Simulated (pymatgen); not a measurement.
# X-ray powder lines of MnO

MnO is cubic, space group Fm3̄m (No. 225). This is a computed pattern, not a measured one: kinematic X-ray intensities for Cu Kα₁ radiation (1.5406 Å) from 10° to 150°, with B factors of 1.5 to 1.6 Å² and neutral spherical atoms. Lines under 0.5 % of the strongest are left out.

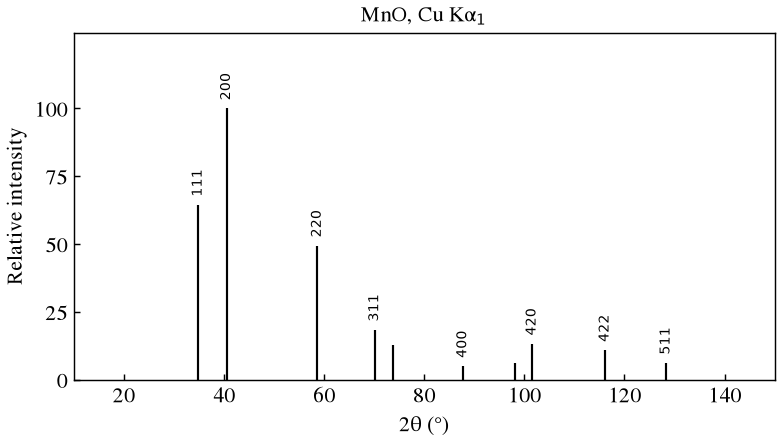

## Questions

1. What d belongs to the highest line, at 2θ = 40.55°?
2. The line at 34.92° is (111). How long is the edge of the cubic cell?
3. Where would the line at 34.92° stand with Co Kα radiation (1.79026 Å)?

## Answers

1. d = λ / (2 sin θ) = 1.5406 / (2 × sin 20.275°) = 2.223 Å; the planes are (200).
2. a = d√3 = 2.567 × 1.732 = 4.45 Å.
3. The spacing stays at 2.567 Å, so sin θ = 1.79026 / (2 × 2.567) = 0.3487 and 2θ = 40.8°.

The run (pymatgen, X-ray powder pattern, MnO) took 2.4 s on 1 thread of Arm Neoverse N1, shared host.
